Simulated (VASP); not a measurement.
# Vibrational modes of ZrSiS

ZrSiS in the tetragonal space group P4/nmm, with a = 3.482 Å and c = 7.956 Å. The arrows show how the atoms move in one of the vibrations at the zone centre; half a period later all arrows turn round. Modes computed with PBEsol+D3(BJ) in VASP (8 × 8 × 4 k-points), at the computed lattice constants.

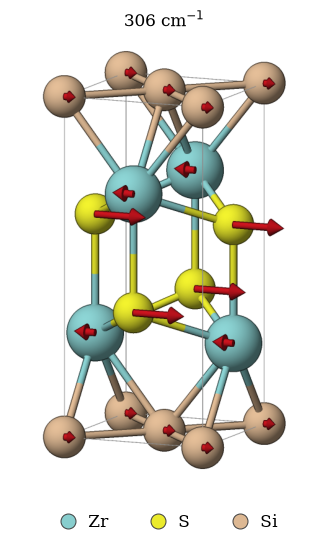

The mode at 306 cm⁻¹ is twofold, so the motion can also point elsewhere; in it S has 65 % of the kinetic energy.

The run (VASP, finite displacements, PBEsol+D3(BJ), ZrSiS, 6 atoms, k-mesh 8×8×4, cutoff 450 eV) took 2.8 min on 8 MPI ranks of Intel Xeon 6975P-C (Granite Rapids), shared host.
